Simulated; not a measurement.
# ScPd₃: electron bands

ScPd₃ (space group Pm3̄m, No. 221); a = 3.982 Å. These bands were calculated with the r²SCAN functional (a plane-wave cutoff of 500 eV and 8 × 8 × 8 k-points). Dots are the computed points. Zero is the Fermi level.

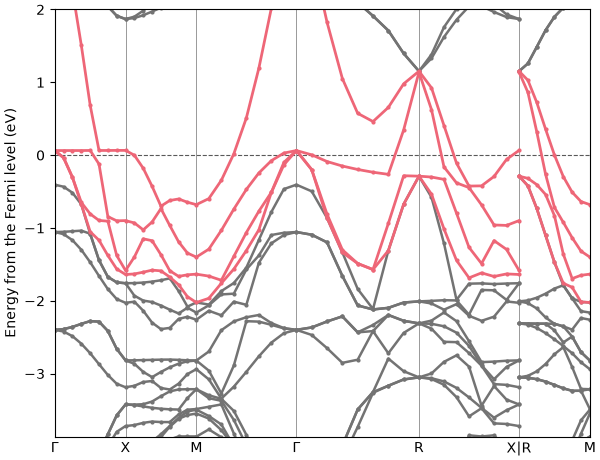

Four bands cross the Fermi level on these lines, so there is no gap. The lowest of them runs from −2.02 eV at M to 0.06 eV at Γ. Another, higher up, runs from −1.72 eV between M and Γ (about 25 % of the way from M) to 0.06 eV at Γ. The run leaves out spin–orbit coupling, which splits some of these bands by up to a few tenths of an eV.

Measured cost: 27 s on 4 threads of AMD EPYC 7R43 (Zen 3), shared host (SCF, states at listed k-points, bands and DOS, r2SCAN, ScPd3, 4 atoms, k-mesh 8×8×8, cutoff 500 eV, dense mesh 12×12×12).
